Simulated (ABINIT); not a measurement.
# Converging GW for WO3 (Pm-3m) in ABINIT

Wanted: a converged G0W0 gap of WO3 (Pm-3m), or an estimate of the limit.

Program: ABINIT 10.8.3. Level of theory: LDA and many-body steps on it, plane waves. Results are calculated unless marked as measured.

## 1. Set-up

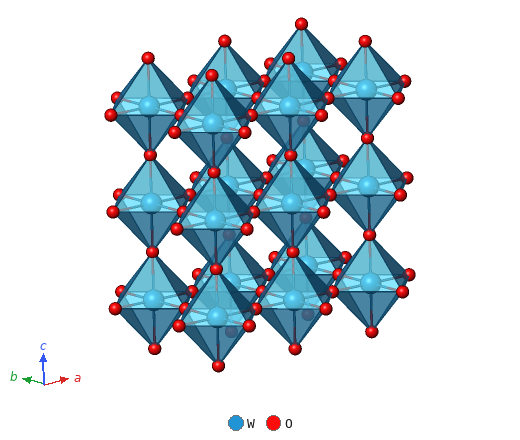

The starting structure, seen from a free direction (tungsten blue, oxygen red). 2×1×2 cells are drawn. Some periodic images of atoms are drawn too.

As a file:

```cif
data_structure
_symmetry_space_group_name_H-M 'Pm-3m'
_symmetry_Int_Tables_number 221
_cell_length_a 3.8062
_cell_length_b 3.8062
_cell_length_c 3.8062
_cell_angle_alpha 90.000
_cell_angle_beta 90.000
_cell_angle_gamma 90.000
_cell_volume 55.14
loop_
_atom_site_label
_atom_site_type_symbol
_atom_site_symmetry_multiplicity
_atom_site_Wyckoff_symbol
_atom_site_fract_x
_atom_site_fract_y
_atom_site_fract_z
_atom_site_occupancy
W1 W 1 a 0.00000 0.00000 0.00000 1
O1 O 3 d 0.00000 0.00000 0.50000 1
```

The cell and positions are those that the Materials Project relaxed with its own functionals (PBE, PBE+U or r2SCAN), kept fixed. Spin-orbit coupling is left out unless a step names it.

## 2. Empty states on the mesh, 4×4×4 mesh, 1025 bands

This step: ABINIT 10.8.3; DFT, LDA, plane waves, norm-conserving pseudopotentials.

The sums over transitions need many empty states on a uniform mesh; this step solves for them.

run.abi reads:

```
acell 3*1.0 Angstrom
rprim 
  3.806204750000 0.000000000000 0.000000000000
  0.000000000000 3.806204750000 0.000000000000
  0.000000000000 0.000000000000 3.806204750000
ntypat 2
znucl 74 8
natom 4
typat 1 2 2 2
xred 
  0.000000000000 0.000000000000 0.000000000000
  0.000000000000 0.000000000000 0.500000000000
  0.000000000000 0.500000000000 0.000000000000
  0.500000000000 0.000000000000 0.000000000000
pp_dirpath "pseudos"
pseudos "W.upf, O.upf"
ecut 36
ngkpt 4 4 4
nshiftk 1
shiftk 0 0 0
kptopt 1
chksymbreak 0
irdden 1
istwfk *1
nband 1025
prtvol 0
optdriver 6
gwr_task "HDIAGO"
paral_kgb 0
occopt 1
indata_prefix "in"
outdata_prefix "out"
tmpdata_prefix "tmp"
```

Run with:

```
OMP_NUM_THREADS=1 mpirun -n 4 abinit run.abi > log
```

What it wrote:

```text
.Version 10.8.3 of ABINIT. v10.8.2 released Aug 2026.

 Symmetries : space group Pm -3 m (#221); Bravais cP (primitive cubic)
[... echo of the input left out ...]
== DATASET  1 ==================================================================
-   mpi_nproc: 4, omp_nthreads: 1 (-1 if OMP is not activated)

--- !DatasetInfo
iteration_state: {dtset: 1, }
dimensions: {natom: 4, nkpt: 10, mband: 1025, nsppol: 1, nspinor: 1, nspden: 1, mpw: 3887, }
cutoff_energies: {ecut:  36.0, pawecutdg:  -1.0, }
[...]
Indirect band gap semiconductor
 Fundamental gap:     0.538 (eV)
   VBM:     3.469 (eV) at k: [ 5.0000E-01,  5.0000E-01,  5.0000E-01]
   CBM:     4.007 (eV) at k: [ 0.0000E+00,  0.0000E+00,  0.0000E+00]
 Direct gap:         1.602 (eV) at k: [ 0.0000E+00,  0.0000E+00,  0.0000E+00]

== END DATASET(S) ==============================================================
================================================================================

 -outvars: echo values of variables after computation  --------
           etotal      0.0000000000E+00
            nband        1025
             nkpt          10
          spgroup         221
 [... the other variables as echoed above ...]

 Calculation completed.
```

Wall time 2.8 min (4 MPI ranks of Arm Neoverse V1, shared host); peak memory 3.6 GiB.

Numbers from this step:

```yaml
gap: 0.5376 eV
k_of_the_valence_top: 0.5, 0.5, 0.5
k_of_the_conduction_bottom: 0, 0, 0
least_direct_gap: 1.602 eV
k_points_computed: 10
lowest_point_of_the_top_converged_band_above_the_valence_top: 386.3913 eV
```

On this mesh the gap is 0.538 eV.

The density comes from a self-consistent run that is not shown.

## 3. Screening, 4×4×4 mesh, 141 bands, screening to 125.2 eV

The RPA dielectric matrix is built and inverted for each q.

This step: RPA screening on LDA, plane waves, norm-conserving pseudopotentials.

run.abi, as its differences from that of step 2:

```diff
@@ -22,10 +22,11 @@
 chksymbreak 0
-irdden 1
 istwfk *1
-nband 1025
-prtvol 0
-optdriver 6
-gwr_task "HDIAGO"
-paral_kgb 0
 occopt 1
+irdwfk 1
+optdriver 3
+nband 141
+ecuteps 4.6
+inclvkb 2
+awtr 1
+symchi 1
 indata_prefix "in"
```

What it wrote:

```text
.Version 10.8.3 of ABINIT. v10.8.2 released Aug 2026.

 Symmetries : space group Pm -3 m (#221); Bravais cP (primitive cubic)
[... echo of the input left out ...]
== DATASET  1 ==================================================================
-   mpi_nproc: 4, omp_nthreads: 1 (-1 if OMP is not activated)

--- !DatasetInfo
iteration_state: {dtset: 1, }
dimensions: {natom: 4, nkpt: 10, mband: 141, nsppol: 1, nspinor: 1, nspden: 1, mpw: 3887, }
cutoff_energies: {ecut:  36.0, pawecutdg:  -1.0, }
electrons: {nelect:   3.20000000E+01, charge:   0.00000000E+00, occopt:   1.00000000E+00, tsmear:   1.00000000E-02, }

 SCREENING: Calculation of the susceptibility and dielectric matrices

 Based on a program developped by R.W. Godby, V. Olevano, G. Onida, and L. Reining.
 Incorporated in ABINIT by V. Olevano, G.-M. Rignanese, and M. Torrent.
.Using double precision arithmetic ; gwpc =  8

[... cell and pseudopotentials left out ...]
--------------------------------------------------------------------------------

 ==== K-mesh for the wavefunctions ====
 Number of points in the irreducible wedge :    10
[... list of points left out ...]
 Together with 48 symmetry operations and time-reversal symmetry
 yields    64 points in the full Brillouin Zone.

 ==== Q-mesh for the screening function ====
 Number of points in the irreducible wedge :    10
[... list of points left out ...]
 Together with 48 symmetry operations and time-reversal symmetry
 yields    64 points in the full Brillouin Zone.

 setmesh: FFT mesh size selected  =    27x   27x   27
          total number of points  =        19683

 vcoul_init : cutoff-mode = AUXILIARY_FUNCTION
 q-points for optical limit:   1
     1)      0.000010    0.000020    0.000030

- screening: taking advantage of time-reversal symmetry
- Maximum band index for partially occupied states nbvw = 16
- Remaining bands to be divided among processors   nbcw = 125
- Number of bands treated by each node ~31

 Number of electrons calculated from density =   32.0000; Expected =   32.0000
 average of density, n =  0.085996
 r_s =    1.4054
 omega_plasma =   28.2875 [eV]

 calculating chi0 at frequencies [eV] :
  1    0.000000E+00    0.000000E+00
  2    0.000000E+00    2.828747E+01

--------------------------------------------------------------------------------
  q-point number  1        q = ( 0.000000, 0.000000, 0.000000) [r.l.u.]
--------------------------------------------------------------------------------
[... chi0 elements left out ...]
 For q-point:  0.000010 0.000020 0.000030
  dielectric constant =  16.5457
  dielectric constant without local fields =  17.2710

  Average fulfillment of the sum rule on Im[epsilon] for q-point    1 :     76.74  [%]
[... wings left out ...]
  q-point number  2        q = ( 0.250000, 0.000000, 0.000000) [r.l.u.]
--------------------------------------------------------------------------------
[... chi0 elements left out ...]
  Average fulfillment of the sum rule on Im[epsilon] for q-point    2 :     87.60  [%]

 [... 8 further q-points ...]
```

The job ended after 68 s (4 MPI ranks; peak memory 1.1 GiB).

Numbers from this step:

- ε∞ with local fields, on this mesh, along the program's q direction: 16.55
- the same without local fields: 17.27
- plasma frequency: 28.29 eV
- plane waves in the screening matrix: 179

Local fields lower ε∞ by 4 %. On a Γ-centred mesh this coarse the value itself is usually too large, while a short band sum pulls it down.

## 4. 141 bands, 125.2 eV

The self-energy is evaluated for the states that the input lists, and the levels follow from it, in one-shot runs by the linearised quasiparticle equation.

This step: G0W0 on LDA, plane waves, norm-conserving pseudopotentials.

run.abi, as its differences from that of step 3:

```diff
@@ -25,8 +25,21 @@
 irdwfk 1
-optdriver 3
+optdriver 4
 nband 141
+gwcalctyp 0
+ecutsigx 36
+symsigma 1
+nkptgw 4
+kptgw 
+  0.5000000000 0.5000000000 0.5000000000
+  0.0000000000 0.0000000000 0.0000000000
+  0.5000000000 0.0000000000 0.0000000000
+  0.5000000000 0.5000000000 0.0000000000
+bdgw 
+  14 19
+  14 19
+  15 19
+  14 18
 ecuteps 4.6
-inclvkb 2
-awtr 1
-symchi 1
+irdscr 1
+ppmodel 1
 indata_prefix "in"
```

What it wrote:

```text
.Version 10.8.3 of ABINIT. v10.8.2 released Aug 2026.

 Symmetries : space group Pm -3 m (#221); Bravais cP (primitive cubic)
[... echo of the input left out ...]
== DATASET  1 ==================================================================
-   mpi_nproc: 4, omp_nthreads: 1 (-1 if OMP is not activated)

--- !DatasetInfo
iteration_state: {dtset: 1, }
dimensions: {natom: 4, nkpt: 10, mband: 141, nsppol: 1, nspinor: 1, nspden: 1, mpw: 3887, }
cutoff_energies: {ecut:  36.0, pawecutdg:  -1.0, }
electrons: {nelect:   3.20000000E+01, charge:   0.00000000E+00, occopt:   1.00000000E+00, tsmear:   1.00000000E-02, }

 SIGMA: Calculation of the GW corrections

 Based on a program developped by R.W. Godby, V. Olevano, G. Onida, and L. Reining.
 Incorporated in ABINIT by V. Olevano, G.-M. Rignanese, and M. Torrent.
.Using double precision arithmetic ; gwpc =  8

[... cell and pseudopotentials left out ...]
--------------------------------------------------------------------------------

 ==== K-mesh for the wavefunctions ====
 Number of points in the irreducible wedge :    10
[... list of points left out ...]
 Together with 48 symmetry operations and time-reversal symmetry
 yields    64 points in the full Brillouin Zone.

 ==== Q-mesh for screening function ====
 Number of points in the irreducible wedge :    10
[... list of points left out ...]
 Together with 48 symmetry operations and time-reversal symmetry
 yields    64 points in the full Brillouin Zone.

 vcoul_init : cutoff-mode = AUXILIARY_FUNCTION
 q-points for optical limit:   1
     1)      0.000010    0.000020    0.000030
 setmesh: FFT mesh size selected  =    40x   40x   40
          total number of points  =        64000

 Number of electrons calculated from density =   32.0000; Expected =   32.0000
 average of density, n =  0.085996
 r_s =    1.4054
 omega_plasma =   28.2875 [eV]

 === KS Band Gaps ===
  >>>> For spin  1
   Minimum direct gap =   1.6020 [eV], located at k-point      :   0.0000  0.0000  0.0000
   Fundamental gap    =   0.5376 [eV], Top of valence bands at :   0.5000  0.5000  0.5000
                                       Bottom of conduction at :   0.0000  0.0000  0.0000
 SIGMA fundamental parameters:
 PLASMON POLE MODEL  1
 number of plane-waves for SigmaX                 3887
 number of plane-waves for SigmaC and W            179
 number of plane-waves for wavefunctions          3887
 number of bands                                   141
 number of independent spin polarizations            1
 number of spinorial components                      1
 number of k-points in IBZ                          10
 number of q-points in IBZ                          10
 number of symmetry operations                      48
 number of k-points in BZ                           64
 number of q-points in BZ                           64
 number of frequencies for dSigma/dE                 9
 frequency step for dSigma/dE [eV]                0.25
 number of omega for Sigma on real axis              0
 max omega for Sigma on real axis  [eV]           0.00
 zcut for avoiding poles [eV]                     0.10

 EPSILON^-1 parameters (SCR file):
 dimension of the eps^-1 matrix on file            179
 dimension of the eps^-1 matrix used               179
 number of plane-waves for wavefunctions          3887
 number of bands                                   141
 number of q-points in IBZ                          10
 number of frequencies                               2
 number of real frequencies                          1
 number of imag frequencies                          1

 matrix elements of self-energy operator (all in [eV])

 Perturbative Calculation

--- !SelfEnergy_ee
iteration_state: {dtset: 1, }
kpoint     : [   0.500,    0.500,    0.500, ]
spin       : 1
KS_gap     :    5.462
QP_gap     :    6.586
Delta_QP_KS:    1.124
data: !SigmaeeData |
     Band     E0 <VxcDFT>   SigX SigC(E0)      Z dSigC/dE  Sig(E)    E-E0       E
       14   3.469 -20.303 -25.341   5.052   0.745  -0.342 -20.292   0.011   3.480
       15   3.469 -20.303 -25.341   5.052   0.745  -0.342 -20.292   0.011   3.480
       16   3.469 -20.303 -25.341   5.052   0.745  -0.342 -20.292   0.011   3.480
       17   8.931 -19.316 -12.406  -5.405   0.754  -0.326 -18.181   1.134  10.065
       18   8.931 -19.316 -12.406  -5.405   0.754  -0.326 -18.181   1.134  10.065
       19   8.931 -19.316 -12.406  -5.405   0.754  -0.326 -18.181   1.134  10.065

--- !SelfEnergy_ee
iteration_state: {dtset: 1, }
kpoint     : [   0.000,    0.000,    0.000, ]
spin       : 1
KS_gap     :    1.602
QP_gap     :    2.570
Delta_QP_KS:    0.968
data: !SigmaeeData |
     Band     E0 <VxcDFT>   SigX SigC(E0)      Z dSigC/dE  Sig(E)    E-E0       E
[...]
--- !SelfEnergy_ee
iteration_state: {dtset: 1, }
kpoint     : [   0.500,    0.000,    0.000, ]
spin       : 1
KS_gap     :    1.677
QP_gap     :    2.653
Delta_QP_KS:    0.976
data: !SigmaeeData |
     Band     E0 <VxcDFT>   SigX SigC(E0)      Z dSigC/dE  Sig(E)    E-E0       E
[...]
--- !SelfEnergy_ee
iteration_state: {dtset: 1, }
kpoint     : [   0.500,    0.500,    0.000, ]
spin       : 1
KS_gap     :    4.095
QP_gap     :    5.163
Delta_QP_KS:    1.068
data: !SigmaeeData |
     Band     E0 <VxcDFT>   SigX SigC(E0)      Z dSigC/dE  Sig(E)    E-E0       E
[...]
16   3.457 -20.279 -25.320   5.053   0.745  -0.342 -20.270   0.009   3.466
       17   7.552 -19.398 -13.708  -4.284   0.766  -0.305 -18.321   1.078   8.630
       18   7.552 -19.398 -13.708  -4.284   0.766  -0.305 -18.321   1.078   8.630

== END DATASET(S) ==============================================================
================================================================================

 -outvars: echo values of variables after computation  --------
           etotal      0.0000000000E+00
            nband         141
             nkpt          10
          spgroup         221
 [... the other variables as echoed above ...]

 Calculation completed.
```

It took 23 s on 4 MPI ranks; peak memory 0.96 GiB.

Numbers from this step:

| Quantity | Value |
| --- | --- |
| G0W0 gap on the mesh | 1.427 eV |
| starting gap on the mesh | 0.5376 eV |
| k of the valence top | 0.5, 0.5, 0.5 |
| k of the conduction bottom | 0, 0, 0 |
| Z at the valence top | 0.745 |
| Z at the conduction bottom | 0.804 |
| least direct G0W0 gap on the computed points | 2.57 eV |

The gap on the mesh goes from 0.54 eV to 1.43 eV, a correction of +0.89 eV.

## 5. Screening, 4×4×4 mesh, 214 bands, screening to 170.3 eV

This step: RPA screening on LDA, plane waves, norm-conserving pseudopotentials.

run.abi, as its differences from that of step 4:

```diff
@@ -25,21 +25,8 @@
 irdwfk 1
-optdriver 4
-nband 141
-gwcalctyp 0
-ecutsigx 36
-symsigma 1
-nkptgw 4
-kptgw 
-  0.5000000000 0.5000000000 0.5000000000
-  0.0000000000 0.0000000000 0.0000000000
-  0.5000000000 0.0000000000 0.0000000000
-  0.5000000000 0.5000000000 0.0000000000
-bdgw 
-  14 19
-  14 19
-  15 19
-  14 18
-ecuteps 4.6
-irdscr 1
-ppmodel 1
+optdriver 3
+nband 214
+ecuteps 6.26
+inclvkb 2
+awtr 1
+symchi 1
 indata_prefix "in"
```

What it wrote:

```text
.Version 10.8.3 of ABINIT. v10.8.2 released Aug 2026.

 Symmetries : space group Pm -3 m (#221); Bravais cP (primitive cubic)
[... echo of the input left out ...]
== DATASET  1 ==================================================================
-   mpi_nproc: 4, omp_nthreads: 1 (-1 if OMP is not activated)

--- !DatasetInfo
iteration_state: {dtset: 1, }
dimensions: {natom: 4, nkpt: 10, mband: 214, nsppol: 1, nspinor: 1, nspden: 1, mpw: 3887, }
cutoff_energies: {ecut:  36.0, pawecutdg:  -1.0, }
electrons: {nelect:   3.20000000E+01, charge:   0.00000000E+00, occopt:   1.00000000E+00, tsmear:   1.00000000E-02, }

 SCREENING: Calculation of the susceptibility and dielectric matrices

 Based on a program developped by R.W. Godby, V. Olevano, G. Onida, and L. Reining.
 Incorporated in ABINIT by V. Olevano, G.-M. Rignanese, and M. Torrent.
.Using double precision arithmetic ; gwpc =  8

[... cell and pseudopotentials left out ...]
--------------------------------------------------------------------------------

 ==== K-mesh for the wavefunctions ====
 Number of points in the irreducible wedge :    10
[... list of points left out ...]
 Together with 48 symmetry operations and time-reversal symmetry
 yields    64 points in the full Brillouin Zone.

 ==== Q-mesh for the screening function ====
 Number of points in the irreducible wedge :    10
[... list of points left out ...]
 Together with 48 symmetry operations and time-reversal symmetry
 yields    64 points in the full Brillouin Zone.

 setmesh: FFT mesh size selected  =    27x   27x   27
          total number of points  =        19683

 vcoul_init : cutoff-mode = AUXILIARY_FUNCTION
 q-points for optical limit:   1
     1)      0.000010    0.000020    0.000030

- screening: taking advantage of time-reversal symmetry
- Maximum band index for partially occupied states nbvw = 16
- Remaining bands to be divided among processors   nbcw = 198
- Number of bands treated by each node ~49

 Number of electrons calculated from density =   32.0000; Expected =   32.0000
 average of density, n =  0.085996
 r_s =    1.4054
 omega_plasma =   28.2875 [eV]

 calculating chi0 at frequencies [eV] :
  1    0.000000E+00    0.000000E+00
  2    0.000000E+00    2.828747E+01

--------------------------------------------------------------------------------
  q-point number  1        q = ( 0.000000, 0.000000, 0.000000) [r.l.u.]
--------------------------------------------------------------------------------
[... chi0 elements left out ...]
 For q-point:  0.000010 0.000020 0.000030
  dielectric constant =  16.5407
  dielectric constant without local fields =  17.2732

  Average fulfillment of the sum rule on Im[epsilon] for q-point    1 :     85.33  [%]
[... wings left out ...]
  q-point number  2        q = ( 0.250000, 0.000000, 0.000000) [r.l.u.]
--------------------------------------------------------------------------------
[... chi0 elements left out ...]
  Average fulfillment of the sum rule on Im[epsilon] for q-point    2 :     92.90  [%]

 [... 8 further q-points ...]
```

Wall time 2.1 min (4 MPI ranks); peak memory 1.4 GiB; 8.4 min of CPU time.

Numbers from this step:

```
ε∞ with local fields, on this mesh, along the program's q direction : 16.54
the same without local fields                                       : 17.27
plasma frequency                                                    : 28.29 eV
plane waves in the screening matrix                                 : 257
```

(Continued in part 2 of 2.)

[Paths, hosts, dates, memory and timing lines, banners, echoed tables and standing remarks are left out of the program output.]

[Logs are printed without paths, hosts, clocks, repeated set-up lines and the standing remarks that a program may print on its own settings, such as how far it seeks lower states.]

[Runs of the session that timed out or met a known fault of the program may be left out.]

[Hosts, paths, dates, database ids (printed as entryN), source tags and the programs' standing remarks are cut or masked in the printed files.]

[G0W0 gaps are taken among the corrected bands and points alone; a level outside them can change the order at an edge.]

[Where the unnamed code stands beside ABINIT at settings called matched, ABINIT's density can come from a denser mesh and the files from another edition; pairs whose starting gaps differed by over 0.03 eV were left out, so agreement reads better than it is.]
